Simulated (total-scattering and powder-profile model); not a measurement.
# Ripples and resolution in the pair distribution function of SrBiClO₂

SrBiClO₂, orthorhombic, space group Cmcm (No. 63); a = 5.793 Å, b = 12.718 Å and c = 5.681 Å (computed by DFT). G(r) was computed from the structure for X-rays, with the data cut at Q = 12 and 27 Å⁻¹.

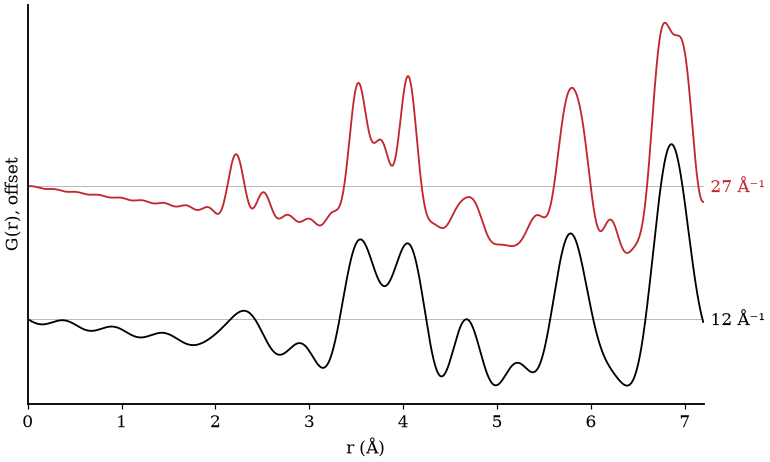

Two distances can be told apart only if they differ by about π/Q_max, which is 0.26 Å at 12 Å⁻¹ and 0.12 Å at 27 Å⁻¹. Thermal motion sets another limit: the pairs at the first distance alone give a peak about 0.15 Å wide, however far the data go. The cut also leaves ripples around every peak, with a period of about 2π/Q_max, 0.52 Å in the lowest curve. They are no distances, though they look like small peaks. The structure is taken as given: this run doesn't tell whether it is the form that the compound takes at room conditions.
